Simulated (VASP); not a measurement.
# Dielectric calculation of BP

BP (F-43m, 2 atoms in the cell), computed with Kohn-Sham DFT of a periodic cell, LDA, VASP PAW LDA potentials, recommended, no spin polarisation (VASP 6.6.1).

The structure derives from an entry of the Crystallography Open Database. It belongs to a series of runs on one base structure; here: grid = ENCUT=250 k=6x6x6 EDIFF=1e-08 PREC=Accurate LREAL=False SIGMA=0.01.

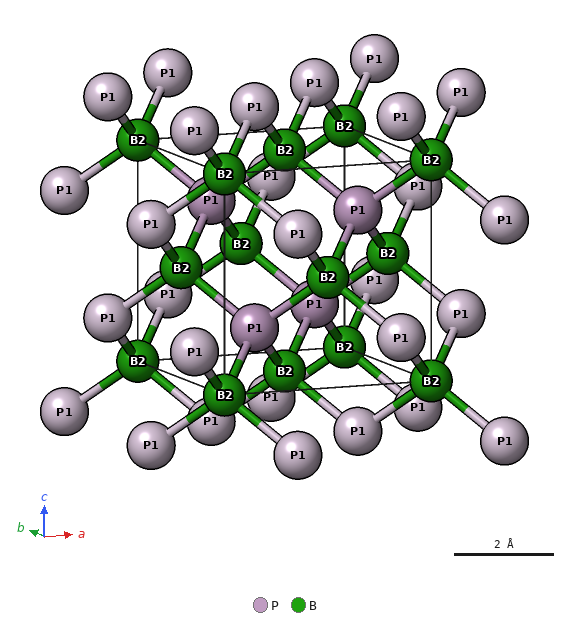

Fig. 1: The input geometry (ball-and-stick view of the cell 4 times as large as that of the calculation, set on its symmetry axes, seen slightly off an axis; neighbours outside the cell are drawn fainter; atoms are numbered from 1 in the order of the input). Near neighbours in the crystal (not all of them lie inside the picture): P has 4 B at 1.97 Å; B has 4 P at 1.97 Å.

INCAR
```
  PREC = Accurate
  ENCUT = 250
  EDIFF = 1E-8
  ISMEAR = 0
  SIGMA = 0.01
  LREAL = False
  LASPH = True
  NELM = 100
  ALGO = Normal
  ISIF = 2
  LWAVE = False
  LCHARG = False
  LEPSILON = True
```

KPOINTS
```
Automatic mesh
0
Gamma
  6 6 6
```

POSCAR
```
BP
1.0
    0.0000000000      2.2690000000      2.2690000000
    2.2690000000      0.0000000000      2.2690000000
    2.2690000000      2.2690000000      0.0000000000
P B
1 1
Direct
    0.7500000000      0.7500000000      0.7500000000
    0.0000000000      0.0000000000      0.0000000000
```

Machine: 1 thread of Intel Xeon (Granite Rapids), 64 GiB of memory available, shared host.

Launch command:
```bash
cat potpaw_LDA.64/P/POTCAR potpaw_LDA.64/B/POTCAR > POTCAR
mpirun -np 1 vasp_std > vasp.out
```

OSZICAR
```
N       E                     dE             d eps       ncg     rms          rms(c)
DAV:   1    -0.234912389257E+01   -0.23491E+01   -0.26851E+03   272   0.487E+02
DAV:   2    -0.149898303652E+02   -0.12641E+02   -0.12053E+02   408   0.721E+01
DAV:   3    -0.150862783359E+02   -0.96448E-01   -0.96448E-01   312   0.816E+00
DAV:   4    -0.150864580423E+02   -0.17971E-03   -0.17971E-03   384   0.323E-01
DAV:   5    -0.150864580623E+02   -0.20005E-07   -0.20005E-07   312   0.351E-03    0.798E+00
DAV:   6    -0.144089933838E+02    0.67746E+00   -0.17789E+00   272   0.687E+00    0.436E+00
DAV:   7    -0.142937350157E+02    0.11526E+00   -0.28125E-01   368   0.314E+00    0.138E+00
DAV:   8    -0.142811091258E+02    0.12626E-01   -0.33642E-02   296   0.112E+00    0.265E-01
DAV:   9    -0.142811212806E+02   -0.12155E-04   -0.49846E-04   352   0.195E-01    0.156E-01
DAV:  10    -0.142811105565E+02    0.10724E-04   -0.13373E-04   272   0.758E-02    0.262E-02
[... 83 further cycles ...]
RMM:   2    -0.639855555357E+00   -0.19276E-01   -0.85096E-03  1157   0.467E-01    0.134E+00
RMM:   3    -0.622765110019E+00    0.17090E-01   -0.10769E-02  1179   0.670E-01    0.749E-01
RMM:   4    -0.637324813605E+00   -0.14560E-01   -0.98014E-03  1179   0.669E-01    0.115E-01
RMM:   5    -0.641850062764E+00   -0.45252E-02   -0.25818E-04  1187   0.121E-01    0.150E-02
RMM:   6    -0.641997468575E+00   -0.14741E-03   -0.32860E-06  1244   0.143E-02    0.795E-03
RMM:   7    -0.642035517728E+00   -0.38049E-04    0.20755E-07  1225   0.330E-03    0.396E-04
RMM:   8    -0.642050053260E+00   -0.14536E-04    0.35783E-08  1274   0.390E-04    0.158E-04
RMM:   9    -0.642049992937E+00    0.60323E-07    0.78105E-09  1142   0.217E-04    0.335E-05
RMM:  10    -0.642049889983E+00    0.10295E-06    0.00000E+00   635   0.390E-05    0.110E-05
RMM:  11    -0.642049584214E+00    0.30577E-06   -0.22581E-10   422   0.413E-05    0.706E-07
```

Parts of OUTCAR
```
PREC = Accurate
   ENCUT = 250
   EDIFF = 1E-8
   ISMEAR = 0
   LREAL = False
   LASPH = True
   NELM = 100
   ISIF = 2
   LEPSILON = True

 Found     16 irreducible k-points:

 Following reciprocal coordinates:
            Coordinates               Weight
  0.000000  0.000000  0.000000      1.000000
  0.166667  0.000000  0.000000      8.000000
  0.333333  0.000000  0.000000      8.000000
  0.500000  0.000000  0.000000      4.000000
  0.166667  0.166667  0.000000      6.000000
  0.333333  0.166667  0.000000     24.000000
   k-points           NKPTS =     16   k-points in BZ     NKDIM =     16   number of bands    NBANDS=      8
   number of dos      NEDOS =    301   number of ions     NIONS =      2
   total plane-waves  NPLWV =   5832
   dimension x,y,z NGX =    18 NGY =   18 NGZ =   18
   dimension x,y,z NGXF=    36 NGYF=   36 NGZF=   36
   ions per type =               1   1
   NGX,Y,Z   is equivalent  to a cutoff of   9.33,  9.33,  9.33 a.u.
   NGXF,Y,Z  is equivalent  to a cutoff of  18.65, 18.65, 18.65 a.u.
 SYSTEM =  unknown system
   PREC   = accura    normal or accurate (medium, high low for compatibility)
   ISTART =      0    job   : 0-new  1-cont  2-samecut
   ICHARG =      2    charge: 1-file 2-atom 10-const
   ISPIN  =      1    spin polarized calculation?
   LNONCOLLINEAR =      F non collinear calculations
   LSORBIT =      F    spin-orbit coupling
   LASPH  =      T    aspherical Exc in radial PAW
   ENCUT  =  250.0 eV  18.37 Ry    4.29 a.u.   4.14  4.14  4.14*2*pi/ulx,y,z
   NELM   =    100;   NELMIN=  2; NELMDL= -5     # of ELM steps
   EDIFF  = 0.1E-07   stopping-criterion for ELM
   LREAL  =      F    real-space projection
   EDIFFG = 0.1E-06   stopping-criterion for IOM
   NSW    =      0    number of steps for IOM
   IBRION =     -1    ionic relax: 0-MD 1-quasi-New 2-CG
   NFREE  =      0    steps in history (QN), initial steepest desc. (CG)
   ISIF   =      2    stress and relaxation
   ISYM   =      2    0-nonsym 1-usesym 2-fastsym
   POTIM  = 0.5000    time-step for ionic-motion
   TEBEG  =    0.0;   TEEND  =   0.0 temperature during run
   PSTRESS=    0.0 pullay stress
   NELECT =       8.0000    total number of electrons
   NUPDOWN=      -1.0000    fix difference up-down
   EMIN   =  10.00;   EMAX   =-10.00  energy-range for DOS
   EFERMI =   0.00;   METHOD = LEGACY
   ISMEAR =     0;   SIGMA  =   0.01  broadening in eV -4-tet -1-fermi 0-gaus
   EFERMI_NEDOS =   21; number of points for ismear=-14 and -15
   IALGO  =     38    algorithm
   IMIX   =      4    mixing-type and parameters
     AMIX     =   0.40;   BMIX     =  1.00
     AMIX_MAG =   1.60;   BMIX_MAG =  1.00
  volume/ion in A,a.u.               =      11.68        78.83
  Fermi-wavevector in a.u.,A,eV,Ry     =   1.145320  2.164342 17.847562  1.311759
  Thomas-Fermi vector in A             =   2.282009
   LORBIT       =      0    0 simple, 1 ext, 2 COOP (PROOUT), +10 PAW based schemes
   GGA     = CA    functional components
   LHFCALC =     F    Hartree Fock is set to
   AEXX    =    0.0000 exact exchange contribution
   IVDW    =     0    specifies the selected vdW correction
   LEPSILON=     T    determine dielectric tensor
   LRPA    =     F    only Hartree local field effects (RPA)
 non-spin polarized calculation
 Gauss-broadening in eV      SIGMA  =   0.01
  energy-cutoff  :      250.00
  volume of cell :       23.36
 maximum number of plane-waves:       222
 NGX is ok and might be reduce to    18
   NGX =  9   NGY =  9   NGZ =  9

--------------------------------------- Ionic step        1  -------------------------------------------

 number of electron       7.9999994 magnetization

 E-fermi :   7.5730     XC(G=0): -11.0874     alpha+bet :-14.4177

 val. band max:        7.4650713308   @ k =   0.0000   0.0000   0.0000
 cond. band min:       8.7224744995   @ k =   0.5000   0.5000   0.0000
 fundamental gap:      1.2574031687
 Fermi energy:         7.5730226530

 k-point     1 :       0.0000    0.0000    0.0000
  band No.  band energies     occupation
      1      -7.9826      2.00000
      2       7.4651      2.00000
      3       7.4651      2.00000
      4       7.4651      2.00000
      5      10.8225      0.00000
      6      10.8225      0.00000
      7      10.8225      0.00000
      8      14.7652      0.00000

 k-point     2 :       0.1667    0.0000    0.0000
  band No.  band energies     occupation
      1      -7.4849      2.00000
      2       4.6058      2.00000
      3       6.7807      2.00000
      4       6.7807      2.00000
      5      11.4289      0.00000
      6      11.7194      0.00000
      7      11.7194      0.00000
      8      16.0162      0.00000

 k-point     3 :       0.3333    0.0000    0.0000
  band No.  band energies     occupation
      1      -6.0667      2.00000
      2       0.7153      2.00000
      3       5.9785      2.00000
      4       5.9785      2.00000
      5      11.3144      0.00000
      6      12.2679      0.00000
      7      12.2679      0.00000
      8      17.3602      0.00000

 k-point     4 :       0.5000    0.0000    0.0000
  band No.  band energies     occupation
      1      -4.6473      2.00000
      2      -1.6010      2.00000
      3       5.6904      2.00000
      4       5.6904      2.00000
      5      11.2041      0.00000
      6      12.1223      0.00000
      7      12.1223      0.00000
      8      17.3501      0.00000

 k-point     5 :       0.1667    0.1667    0.0000
  band No.  band energies     occupation
      1      -7.3180      2.00000
      2       5.5234      2.00000
      3       5.7103      2.00000
      4       5.7103      2.00000
      5       9.8361      0.00000
      6      13.2774      0.00000
      7      13.2774      0.00000
      8      14.2740      0.00000

 k-point     6 :       0.3333    0.1667    0.0000
  band No.  band energies     occupation
      1      -6.1946      2.00000
      2       2.1374      2.00000
      3       4.9150      2.00000
      4       4.9215      2.00000
      5      10.3348      0.00000
      6      13.5822      0.00000
      7      14.0297      0.00000
      8      14.3528      0.00000

 [... further k-points ...]

  FORCE on cell =-STRESS in cart. coord.  units (eV):
  Direction    XX          YY          ZZ          XY          YZ          ZX
  --------------------------------------------------------------------------------------
  -------------------------------------------------------------------------------------
  Total       -1.2972605     -1.2972605     -1.2972605     -0.0000000      0.0000000     -0.0000000
  in kB      -88.9619503    -88.9619503    -88.9619503     -0.0000000      0.0000000     -0.0000000
  external PRESSURE =     -88.9619503 kB  Pullay stress =       0.0000000 kB

 VOLUME and BASIS-vectors are now :
 -----------------------------------------------------------------------------
  energy-cutoff  :      250.00
  volume of cell :       23.36
      direct lattice vectors                 reciprocal lattice vectors
     0.000000000  2.269000000  2.269000000    -0.220361393  0.220361393  0.220361393
     2.269000000  0.000000000  2.269000000     0.220361393 -0.220361393  0.220361393
     2.269000000  2.269000000  0.000000000     0.220361393  0.220361393 -0.220361393

 POSITION                                       TOTAL-FORCE (eV/Angst)
 -----------------------------------------------------------------------------------
      3.40350      3.40350      3.40350        -0.000000     -0.000000     -0.000000
      0.00000      0.00000      0.00000         0.000000      0.000000      0.000000
 -----------------------------------------------------------------------------------
    total drift:                                0.000001      0.000001      0.000001

  FREE ENERGIE OF THE ION-ELECTRON SYSTEM (eV)
  ---------------------------------------------------
  free  energy   TOTEN  =       -14.2811126547 eV

  energy  without entropy=      -14.2811126547  energy(sigma->0) =      -14.28111265

 HEAD OF MICROSCOPIC STATIC DIELECTRIC TENSOR (INDEPENDENT PARTICLE, excluding Hartree and local field effects)
 ------------------------------------------------------
          10.913279    -0.000000    -0.000000
          -0.000000    10.913279     0.000000
          -0.000000     0.000000    10.913279
 ------------------------------------------------------

 Free energy of the ion-electron system (eV)
  ---------------------------------------------------
  ---------------------------------------------------
  free energy    TOTEN  =        -0.64204959 eV

  energy without entropy =       -0.64204959

------------------------ aborting loop because EDIFF is reached ----------------------------------------

--------------------------------------- Ionic step        2  -------------------------------------------

------------------------ aborting loop because EDIFF is reached ----------------------------------------

--------------------------------------- Ionic step        3  -------------------------------------------

 Free energy of the ion-electron system (eV)
  ---------------------------------------------------
  ---------------------------------------------------
  free energy    TOTEN  =        -0.64204958 eV

  energy without entropy =       -0.64204958

------------------------ aborting loop because EDIFF is reached ----------------------------------------

 PIEZOELECTRIC TENSOR FIELD DIRECTION 3  (e Angst)
 -----------------------------------------------------------------------------
     0.00023 -0.10719  0.00000           (  0.00000 -0.08179  0.00000)
    -0.10719  0.00023  0.00000           ( -0.08179  0.00000  0.00000)
     0.00000  0.00000 -0.00105           (  0.00000  0.00000 -0.00000)

 PIEZOELECTRIC TENSOR FIELD DIRECTION 3  (C/m^2)
 -----------------------------------------------------------------------------
     0.00016 -0.07350  0.00000
    -0.07350  0.00016  0.00000
     0.00000  0.00000 -0.00072

 MACROSCOPIC STATIC DIELECTRIC TENSOR (including local field effects in DFT)
 ------------------------------------------------------
          10.431780     0.000000     0.000000
           0.000000    10.431780     0.000000
           0.000000    -0.000000    10.431780
 ------------------------------------------------------

 PIEZOELECTRIC TENSOR (including local field effects)  for field in x, y, z        (e  Angst)
          XX          YY          ZZ          XY          YZ          ZX
  --------------------------------------------------------------------------------
  x     0.00000    -0.00000    -0.00000     0.00000    -0.09851     0.00000
  y    -0.00000     0.00000    -0.00000     0.00000     0.00000    -0.09851
  z     0.00000     0.00000     0.00000    -0.09851     0.00000     0.00000

 PIEZOELECTRIC TENSOR (including local field effects)  for field in x, y, z        (C/m^2)
          XX          YY          ZZ          XY          YZ          ZX
  --------------------------------------------------------------------------------
  x     0.00000    -0.00000    -0.00000     0.00000    -0.06756     0.00000
  y    -0.00000     0.00000    -0.00000     0.00000     0.00000    -0.06756
  z     0.00000     0.00000     0.00000    -0.06756     0.00000     0.00000

 BORN EFFECTIVE CHARGES (including local field effects) (in |e|, cummulative output)
 ---------------------------------------------------------------------------------
 ion    1
    1     0.45190     0.00000     0.00000
    2     0.00000     0.45190     0.00000
    3     0.00000     0.00000     0.45190
 ion    2
    1    -0.45190    -0.00000     0.00000
    2    -0.00000    -0.45190    -0.00000
    3     0.00000    -0.00000    -0.45190
```

CONTCAR
```
BP
   1.00000000000000
     0.0000000000000000    2.2690000000000001    2.2690000000000001
     2.2690000000000001    0.0000000000000000    2.2690000000000001
     2.2690000000000001    2.2690000000000001    0.0000000000000000
  P               B
     1     1
Direct
     0.7500000000000000    0.7500000000000000    0.7500000000000000
     0.0000000000000000    0.0000000000000000    0.0000000000000000

  0.00000000E+00  0.00000000E+00  0.00000000E+00
  0.00000000E+00  0.00000000E+00  0.00000000E+00
```

Summary

| quantity | value |
| --- | --- |
| outcome | converged |
| space group (tolerance 0.01 Å) | F-43m (216) |
| electrons treated | 8 |
| Fermi energy of the self-consistent step | 7.573 eV |
| gap on the k-point mesh | 1.26 eV |
| ε∞ (xx, yy, zz) | 10.43, 10.43, 10.43 |
| wall time | 7.9 s |
| peak memory | 0.11 GiB |

Remarks

Settings chosen away from the usual ones: grid = ENCUT=250 k=6x6x6 EDIFF=1e-08 PREC=Accurate LREAL=False SIGMA=0.01. The settings depart from the standard set-up of this series, which can bear on the numbers.
